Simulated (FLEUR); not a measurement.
# Collinear magnetic orders of MnH2O2 (Pyrochroite) with FLEUR, part 2 of 4

Aim: find out whether MnH2O2 (Pyrochroite) carries moments, and which collinear order costs least.

FLEUR MaX-R8.1; PBE with U = 4 eV on Mn d; all-electron FLAPW, Dirac cores, scalar-relativistic bands.

So far, largest spin moment in the muffin-tin sphere (μB): step 2 (run 1 (ferro +)) 4.74.

## 3. Order 2, typed as antiferro q=(0,1/2,1/2) +-

Another pattern of signs weighs the neighbour shells otherwise.

This order needs a doubled cell of 10 atoms. The mesh is halved along the doubled vector, so that both cells sample the same points. The k list default-1 (kpts.xml, not shown) is a Γ-centred 8×4×8 mesh.

File inp.xml:

```
<?xml version="1.0" encoding="UTF-8" standalone="no"?>
<fleurInput fleurInputVersion="0.39">
   <comment>
      MnH2O2
   </comment>
   <calculationSetup>
      <cutoffs Kmax="4.4" Gmax="13.2" GmaxXC="13.2" numbands="0"/>
      <scfLoop itmax="120" minDistance="0.0001" maxIterBroyd="15" imix="Anderson" alpha="0.05" precondParam="0.0" spinf="2.0" sdNocoIR="T"/>
      <coreElectrons ctail="T" frcor="F" kcrel="0" coretail_lmax="0"/>
      <xcFunctional name="pbe" relativisticCorrections="F"/>
      <magnetism jspins="2"/>
      <soc l_soc="F" theta="0.0" phi="0.0" spav="F"/>
      <expertModes spex="0" secvar="F"/>
      <geometryOptimization l_f="F" forcealpha="1.0" forcemix="BFGS" epsdisp="0.00001" epsforce="0.00001"/>
      <ldaU l_linMix="F" mixParam="0.05" spinf="1.0"/>
   </calculationSetup>
   <cell>
      <bzIntegration valenceElectrons="58.0" mode="hist" fermiSmearingEnergy="0.00183747">
         <kPointListSelection listName="default-1"/>
         <xi:include xmlns:xi="http://www.w3.org/2001/XInclude" href="kpts.xml"> </xi:include>
      </bzIntegration>
      <xi:include xmlns:xi="http://www.w3.org/2001/XInclude" href="sym.xml"> </xi:include>
      <bulkLattice scale="1.0">
         <bravaisMatrix>
            <row-1>    6.1416099049499993     0.0000000000000000     0.0000000000000000</row-1>
            <row-2>   -6.1416099049499993    10.6375803956438340     0.0000000000000000</row-2>
            <row-3>   -3.0708049524749996     5.3187901978219170     8.4659730382080003</row-3>
         </bravaisMatrix>
      </bulkLattice>
   </cell>
   <atomSpecies>
      <species name="Manganese 4.501" element="Mn" atomicNumber="25">
         <mtSphere radius="2.8" gridPoints="925" logIncrement="0.013"/>
         <atomicCutoffs lmax="10" lnonsphr="8"/>
         <electronConfig flipSpins="F">
            <coreConfig>(1s1/2) (2s1/2) (2p1/2) (2p3/2)</coreConfig>
            <valenceConfig>(3s1/2) (3p1/2) (3p3/2) (4s1/2) (3d3/2) (3d5/2)</valenceConfig>
            <stateOccupation state="(3d3/2)" spinUp="1.7505" spinDown="0.2495"/>
            <stateOccupation state="(3d5/2)" spinUp="3.0" spinDown="0.0"/>
         </electronConfig>
         <energyParameters s="4" p="4" d="3" f="4"/>
         <ldaU l="2" U="4.0" J="0.0" l_amf="F"/>
         <lo type="SCLO" l="0" n="3" eDeriv="0"/>
         <lo type="SCLO" l="1" n="3" eDeriv="0"/>
      </species>
      <species name="Manganese -4.501" element="Mn" atomicNumber="25">
         <mtSphere radius="2.8" gridPoints="925" logIncrement="0.013"/>
         <atomicCutoffs lmax="10" lnonsphr="8"/>
         <electronConfig flipSpins="F">
            <coreConfig>(1s1/2) (2s1/2) (2p1/2) (2p3/2)</coreConfig>
            <valenceConfig>(3s1/2) (3p1/2) (3p3/2) (4s1/2) (3d3/2) (3d5/2)</valenceConfig>
            <stateOccupation state="(3d3/2)" spinUp="0.2495" spinDown="1.7505"/>
            <stateOccupation state="(3d5/2)" spinUp="0.0" spinDown="3.0"/>
         </electronConfig>
         <energyParameters s="4" p="4" d="3" f="4"/>
         <ldaU l="2" U="4.0" J="0.0" l_amf="F"/>
         <lo type="SCLO" l="0" n="3" eDeriv="0"/>
         <lo type="SCLO" l="1" n="3" eDeriv="0"/>
      </species>
      <species name="Hydrogen (H)" element="H" atomicNumber="1">
         <mtSphere radius="0.79" gridPoints="263" logIncrement="0.03"/>
         <atomicCutoffs lmax="6" lnonsphr="4"/>
         <electronConfig flipSpins="F">
            <coreConfig></coreConfig>
            <valenceConfig>(1s1/2)</valenceConfig>
            <stateOccupation state="(1s1/2)" spinUp="0.500000" spinDown="0.500000"/>
         </electronConfig>
         <energyParameters s="1" p="2" d="3" f="4"/>
      </species>
      <species name="Oxygen (O)" element="O" atomicNumber="8">
         <mtSphere radius="1.03" gridPoints="341" logIncrement="0.03"/>
         <atomicCutoffs lmax="6" lnonsphr="4"/>
         <electronConfig flipSpins="F">
            <coreConfig>(1s1/2)</coreConfig>
            <valenceConfig>(2s1/2) (2p1/2) (2p3/2)</valenceConfig>
            <stateOccupation state="(2p1/2)" spinUp="0.666667" spinDown="0.666667"/>
            <stateOccupation state="(2p3/2)" spinUp="1.333333" spinDown="1.333333"/>
         </electronConfig>
         <energyParameters s="2" p="2" d="3" f="4"/>
      </species>
   </atomSpecies>
   <atomGroups>
      <atomGroup species="Manganese 4.501">
         <relPos label="                   1">.0000000000 .0000000000 .0000000000</relPos>
         <force calculate="T" relaxXYZ="TTT"/>
      </atomGroup>
      <atomGroup species="Manganese -4.501">
         <relPos label="                   2">.0000000000 1.000/2.000 .0000000000</relPos>
         <force calculate="T" relaxXYZ="TTT"/>
      </atomGroup>
      <atomGroup species="Hydrogen (H)">
         <relPos label="                   3">1.000/3.000 .1103333334 .4460000000</relPos>
         <relPos label="                   5">-1.000/3.000 -.1103333333 -.4460000000</relPos>
         <force calculate="T" relaxXYZ="TTT"/>
      </atomGroup>
      <atomGroup species="Hydrogen (H)">
         <relPos label="                   4">1.000/3.000 -.3896666667 .4460000000</relPos>
         <relPos label="                   6">-1.000/3.000 .3896666666 -.4460000000</relPos>
         <force calculate="T" relaxXYZ="TTT"/>
      </atomGroup>
      <atomGroup species="Oxygen (O)">
         <relPos label="                   7">1.000/3.000 .2203333334 .2260000000</relPos>
         <relPos label="                   9">-1.000/3.000 -.2203333334 -.2260000000</relPos>
         <force calculate="T" relaxXYZ="TTT"/>
      </atomGroup>
      <atomGroup species="Oxygen (O)">
         <relPos label="                   8">1.000/3.000 -.2796666666 .2260000000</relPos>
         <relPos label="                  10">-1.000/3.000 .2796666667 -.2260000000</relPos>
         <force calculate="T" relaxXYZ="TTT"/>
      </atomGroup>
   </atomGroups>
   <output dos="F" band="F" slice="F">
      <bandDOS minEnergy="-.5*Htr" maxEnergy="0.5*Htr" sigma="0.015" storeEVData="T"/>
      <plotting iplot="0" polar="F">
         <plot TwoD="T" vec1="  1.0  0.0  0.0" vec2="  0.0  1.0  0.0" vec3="  0.0  0.0  1.0" zero="  0.0  0.0  0.0" file="plot"/>
      </plotting>
      <moessbauerParams electricFieldGradient="F" isomerShift="F" coreHyperfine="F" valenceHyperfine="F"/>
   </output>
</fleurInput>
```

File crystal.txt:

```
MnH2O2
&input film=F cartesian=F /
3.25000000000  0.00000000000  0.00000000000
-3.25000000000  5.62916512460  0.00000000000
-1.62500000000  2.81458256230  4.48000000000
1.8897261246
1.0 1.0 1.0

10
25 0.00000000000  0.00000000000  0.00000000000 : 4.501
25 0.00000000000  0.50000000000  0.00000000000 : -4.501
1 0.33333333335  0.11033333335  0.44600000000
1 0.33333333335  0.61033333335  0.44600000000
1 0.66666666665  0.88966666665  0.55400000000
1 0.66666666665  0.38966666665  0.55400000000
8 0.33333333340  0.22033333340  0.22600000000
8 0.33333333335  0.72033333335  0.22600000000
8 0.66666666660  0.77966666660  0.77400000000
8 0.66666666665  0.27966666665  0.77400000000

&kpt div1=8 div2=4 div3=8 gamma=T /
```

Command:

```sh
$ OMP_NUM_THREADS=1 inpgen -f crystal.txt > inpgen.log  # inp.xml is then edited as shown
$ OMP_NUM_THREADS=1 mpirun -n 4 fleur_MPI > fleur.log
```

Output:

```text
[banner, memory and clock lines left out]
Welcome to FLEUR        (www.flapw.de)
      MaX-Release 8.1          (www.max-centre.eu)

 ========== k-point set info ==========
 Selected k-point list: default-1
 k-point list type: mesh
 8 x 4 x 8
 Number of k points: 132

 ------------Calculation Setup---------------------------
 Number of PE/node        :            4
 Number of OMP-threads    :            1
 k-points in parallel     :            4
 pe's per k-point         :            1
 No of k-point loops      :           33
 Eigenvalue solver        :       lapack
 Number of basis functions:          881
 Approximate size of matrices (H+S) per k-point:         0.012 GB
 no density matrix found ... skipping LDA+U
Nuclear radius smaller than smallest radial mesh point for atom type 3 -- skipping its core isomer shift
Nuclear radius smaller than smallest radial mesh point for atom type 4 -- skipping its core isomer shift
 Reset of history
 Iteration:     1   Distance:      25.28059488 me/bohr^3
Nuclear radius smaller than smallest radial mesh point for atom type 3 -- skipping its core isomer shift
Nuclear radius smaller than smallest radial mesh point for atom type 4 -- skipping its core isomer shift
 Iteration:     2   Distance:      23.59209698 me/bohr^3
Nuclear radius smaller than smallest radial mesh point for atom type 3 -- skipping its core isomer shift
Nuclear radius smaller than smallest radial mesh point for atom type 4 -- skipping its core isomer shift
 Iteration:     3   Distance:      21.83405318 me/bohr^3
Nuclear radius smaller than smallest radial mesh point for atom type 3 -- skipping its core isomer shift
Nuclear radius smaller than smallest radial mesh point for atom type 4 -- skipping its core isomer shift
 Iteration:     4   Distance:      13.57334250 me/bohr^3
Nuclear radius smaller than smallest radial mesh point for atom type 3 -- skipping its core isomer shift
Nuclear radius smaller than smallest radial mesh point for atom type 4 -- skipping its core isomer shift
 Iteration:     5   Distance:       7.73596859 me/bohr^3
Nuclear radius smaller than smallest radial mesh point for atom type 3 -- skipping its core isomer shift
Nuclear radius smaller than smallest radial mesh point for atom type 4 -- skipping its core isomer shift
 Iteration:     6   Distance:       2.18950533 me/bohr^3
Nuclear radius smaller than smallest radial mesh point for atom type 3 -- skipping its core isomer shift
Nuclear radius smaller than smallest radial mesh point for atom type 4 -- skipping its core isomer shift
 Iteration:     7   Distance:       0.77906107 me/bohr^3
Nuclear radius smaller than smallest radial mesh point for atom type 3 -- skipping its core isomer shift
Nuclear radius smaller than smallest radial mesh point for atom type 4 -- skipping its core isomer shift
 Iteration:     8   Distance:       0.70753989 me/bohr^3
Nuclear radius smaller than smallest radial mesh point for atom type 3 -- skipping its core isomer shift
Nuclear radius smaller than smallest radial mesh point for atom type 4 -- skipping its core isomer shift
 Iteration:     9   Distance:       0.06763503 me/bohr^3
Nuclear radius smaller than smallest radial mesh point for atom type 3 -- skipping its core isomer shift
Nuclear radius smaller than smallest radial mesh point for atom type 4 -- skipping its core isomer shift
 Iteration:    10   Distance:       0.04678602 me/bohr^3
Nuclear radius smaller than smallest radial mesh point for atom type 3 -- skipping its core isomer shift
Nuclear radius smaller than smallest radial mesh point for atom type 4 -- skipping its core isomer shift
 Iteration:    11   Distance:       0.01325681 me/bohr^3
Nuclear radius smaller than smallest radial mesh point for atom type 3 -- skipping its core isomer shift
Nuclear radius smaller than smallest radial mesh point for atom type 4 -- skipping its core isomer shift
 Iteration:    12   Distance:       0.01034512 me/bohr^3
Nuclear radius smaller than smallest radial mesh point for atom type 3 -- skipping its core isomer shift
Nuclear radius smaller than smallest radial mesh point for atom type 4 -- skipping its core isomer shift
 Iteration:    13   Distance:       0.00270855 me/bohr^3
Nuclear radius smaller than smallest radial mesh point for atom type 3 -- skipping its core isomer shift
Nuclear radius smaller than smallest radial mesh point for atom type 4 -- skipping its core isomer shift
 Iteration:    14   Distance:       0.00209096 me/bohr^3
Nuclear radius smaller than smallest radial mesh point for atom type 3 -- skipping its core isomer shift
Nuclear radius smaller than smallest radial mesh point for atom type 4 -- skipping its core isomer shift
 Iteration:    15   Distance:       0.00051396 me/bohr^3
Nuclear radius smaller than smallest radial mesh point for atom type 3 -- skipping its core isomer shift
Nuclear radius smaller than smallest radial mesh point for atom type 4 -- skipping its core isomer shift
 Iteration:    16   Distance:       0.00007253 me/bohr^3

 ********************************************************************
 Run finished successfully
 Stop message:
   all done
 ********************************************************************

--- out.xml (last complete iteration) ---
<iteration numberForCurrentRun="   16" overallNumber="   16">
         [... left out ...]
         <bandgap value="1.7340287060" units="eV"/>
         <sumValenceSingleParticleEnergies value="42.7076691239" units="Htr"/>
         <FermiEnergy value="1.4818209647" units="Htr"/>
         <valenceDensity>
            <mtCharges spin="1">
               <mtCharge atomType="1" total="9.8780719" s="1.2373314" p="3.3583545" d="5.0819752" f="0.1186273"/>
               <mtCharge atomType="2" total="5.1623149" s="1.2040029" p="3.3262448" d="0.4272470" f="0.1211578"/>
               <mtCharge atomType="3" total="0.1676150" s="0.1527673" p="0.0126574" d="0.0018747" f="0.0002800"/>
               <mtCharge atomType="4" total="0.1687522" s="0.1536803" p="0.0128581" d="0.0018942" f="0.0002835"/>
               <mtCharge atomType="5" total="1.4074858" s="0.4469104" p="0.9593018" d="0.0010889" f="0.0001568"/>
               <mtCharge atomType="6" total="1.4216963" s="0.4501933" p="0.9700583" d="0.0012504" f="0.0001657"/>
            </mtCharges>
            <mtCharges spin="2">
               <mtCharge atomType="1" total="5.1623149" s="1.2040029" p="3.3262448" d="0.4272470" f="0.1211578"/>
               <mtCharge atomType="2" total="9.8780719" s="1.2373314" p="3.3583545" d="5.0819752" f="0.1186273"/>
               <mtCharge atomType="3" total="0.1687522" s="0.1536803" p="0.0128581" d="0.0018942" f="0.0002835"/>
               <mtCharge atomType="4" total="0.1676150" s="0.1527673" p="0.0126574" d="0.0018747" f="0.0002800"/>
               <mtCharge atomType="5" total="1.4216963" s="0.4501933" p="0.9700583" d="0.0012504" f="0.0001657"/>
               <mtCharge atomType="6" total="1.4074858" s="0.4469104" p="0.9593018" d="0.0010889" f="0.0001568"/>
            </mtCharges>
            <spinDependentCharge spin="1" total="29.0000000" interstitial="7.6285146" mtSpheres="21.3714854"/>
            <spinDependentCharge spin="2" total="29.0000000" interstitial="7.6285146" mtSpheres="21.3714854"/>
            <totalCharge value="58.0000000000"/>
         </valenceDensity>
         [... left out ...]
         <magneticMomentsInMTSpheres units="muBohr">
            <globalMagMoment atomType="1" vec="0.00000   0.00000   4.71576"/>
            <localMagMoment atomType="1" vec="0.00000   0.00000   4.71576"/>
            <globalMagMoment atomType="2" vec="0.00000   0.00000  -4.71576"/>
            <localMagMoment atomType="2" vec="0.00000   0.00000  -4.71576"/>
            <globalMagMoment atomType="3" vec="0.00000   0.00000  -0.00114"/>
            <localMagMoment atomType="3" vec="0.00000   0.00000  -0.00114"/>
            <globalMagMoment atomType="4" vec="0.00000   0.00000   0.00114"/>
            <localMagMoment atomType="4" vec="0.00000   0.00000   0.00114"/>
            <globalMagMoment atomType="5" vec="0.00000   0.00000  -0.01421"/>
            <localMagMoment atomType="5" vec="0.00000   0.00000  -0.01421"/>
            <globalMagMoment atomType="6" vec="0.00000   0.00000   0.01421"/>
            <localMagMoment atomType="6" vec="0.00000   0.00000   0.01421"/>
         </magneticMomentsInMTSpheres>
         [... left out ...]
         <totalEnergy value="    -2620.1626013393" units="Htr">
            <sumOfEigenvalues value="    -1391.4719431163">
               <coreElectrons value="-1434.1796122402"/>
               <valenceElectrons value="42.7076691239"/>
            </sumOfEigenvalues>
            <densityCoulombPotentialIntegral value="-3856.3725156095"/>
            <densityEffectivePotentialIntegral value="-4038.1936925758"/>
            <chargeDenXCDenIntegral value="-140.4268558338"/>
            <FockExchangeEnergyValence value="0.0000000000"/>
            <FockExchangeEnergyCore value="0.0000000000"/>
         [... left out ...]
            <dftUCorrection value="-0.7694266348"/>
            <tkbTimesEntropy value="0.0000000000"/>
            <freeEnergy value="-2620.1626013393"/>
            <extrapolationTo0K value="-2620.1626013393"/>
         </totalEnergy>
         [... left out ...]
         <ldaUDensityMatrixConvergence>
            <distance spin="1" distance="0.000002"/>
            <distance spin="2" distance="0.000002"/>
         </ldaUDensityMatrixConvergence>
         <densityConvergence units="me/bohr^3">
            <chargeDensity spin="1" distance="0.0000491426"/>
            <chargeDensity spin="2" distance="0.0000491426"/>
            <overallChargeDensity distance="0.0000725308"/>
            <spinDensity distance="0.0000663269"/>
         </densityConvergence>
      </iteration>
```

Elapsed: 5.7 min, on 4 MPI ranks of Intel Xeon Platinum 8488C (Sapphire Rapids), shared host; peak memory 0.86 GiB.

Spin moment in the muffin-tin sphere by atom:

```tsv
atom	spin moment in the muffin-tin sphere (μB)
Mn1	4.72
Mn2	-4.72
H3	0.00
H4	0.00
H5	0.00
H6	0.00
O7	-0.01
O8	0.01
O9	-0.01
O10	0.01
```

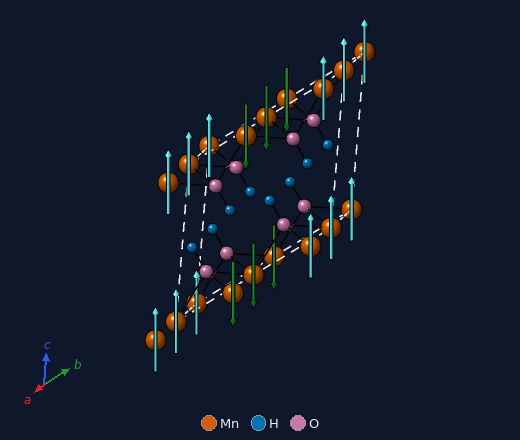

Spin moment in the muffin-tin sphere as arrows, the longest 4.72 μB. Up and down stand for the sign. Arrows give size and sign along the axis of quantisation, drawn up and down the page. The two directions have two colours. Bonds to atoms that aren't drawn are left out. 2×1×1 cells are drawn. Some periodic images of atoms are drawn too.

This step gave:

```yaml
free_energy: -71298.2566 eV
program_s_band_gap_on_this_mesh_in_a_metal_only_a_level_spacing: 1.734 eV
magnetization: 0 μB
final_state: antiferromagnetic
```

It lies 10.9 meV a seeded atom under the first start, and its largest moment is 4.72 μB against 4.74 μB.

(Continued in part 3 of 4.)

[Logs and program files are shortened in this print: banners, set-up blocks, solver, clock and traceback lines can be left out without a mark of their own.]

[Logs are printed without paths, hosts, clocks, repeated set-up lines and the standing remarks that a program may print on its own settings, such as how far it seeks lower states.]

[Hosts, paths, dates, database ids (printed as entryN), source tags and the programs' standing remarks are cut or masked in the printed files.]

[Where a cell is said to come from a database of computed structures, the database is the Materials Project.]
